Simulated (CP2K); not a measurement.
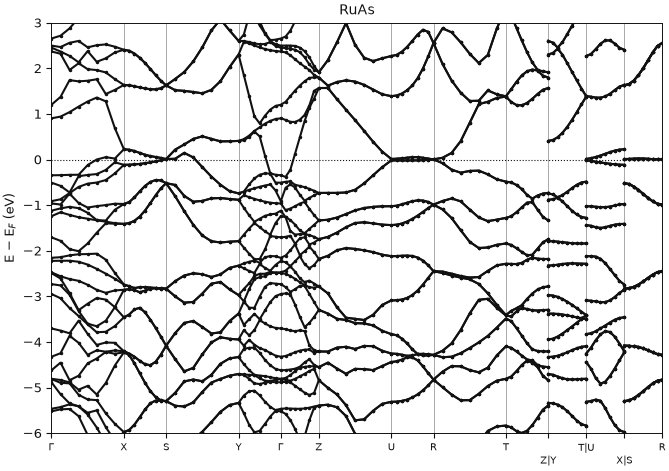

Band structure. Energies are counted from the Fermi level.

Q: What lattice type does the k path imply?

A: A primitive orthorhombic lattice: the path Γ–X–S–Y–Γ–Z–U–R–T–Z|Y–T|U–X|S–R runs through the special points of its Brillouin zone.

System: RuAs, space group Pnma, 8 atoms in the cell.

```cif
data_structure
_symmetry_space_group_name_H-M 'Pnma'
_symmetry_Int_Tables_number 62
_cell_length_a 5.7315
_cell_length_b 3.3428
_cell_length_c 6.3687
_cell_angle_alpha 90.000
_cell_angle_beta 90.000
_cell_angle_gamma 90.000
_cell_volume 122.02
loop_
_atom_site_label
_atom_site_type_symbol
_atom_site_symmetry_multiplicity
_atom_site_Wyckoff_symbol
_atom_site_fract_x
_atom_site_fract_y
_atom_site_fract_z
_atom_site_occupancy
Ru1 Ru 4 c 0.00543 0.75000 0.20446 1
As1 As 4 c 0.80378 0.75000 0.56990 1
```

Method: SCAN, POTENTIAL_UZH Ru GTH-SCAN-q16, As GTH-SCAN-q5; TZVP-MOLOPT-SCAN-GTH basis, no spin polarisation, no spin-orbit coupling, 5×8×4 k mesh, Fermi-Dirac smearing of 0.01 eV (CP2K 2026.2).

Q: Metal, semiconductor or insulator?

A: A metal: bands cross the Fermi level along this path.

The basis of atomic orbitals isn't converged, which shifts gaps and empty levels. Spin-orbit coupling is left out, which matters for As. The k mesh is thin for a metal, so its Fermi level is uncertain. The cell is a database's computed one. Bands are joined in order of energy, so crossings between the computed points show as kinks or gaps. In reduced coordinates of the cell that was run, X is (0, −0.5, 0), S is (−0.5, −0.5, 0), Y is (−0.5, 0, 0), Z is (0, 0, −0.5), U is (0, −0.5, −0.5), R is (−0.5, −0.5, −0.5) and T is (−0.5, 0, −0.5).

The SCAN band structure behind this (8 atoms in its input) took 3.9 min of wall time on 3 MPI ranks of Intel Xeon at 2.7 GHz. Command: `OMP_NUM_THREADS=1 mpirun -n 3 cp2k.psmp -i asru_bands.inp -o asru_bands.out`. The host was shared with other jobs.
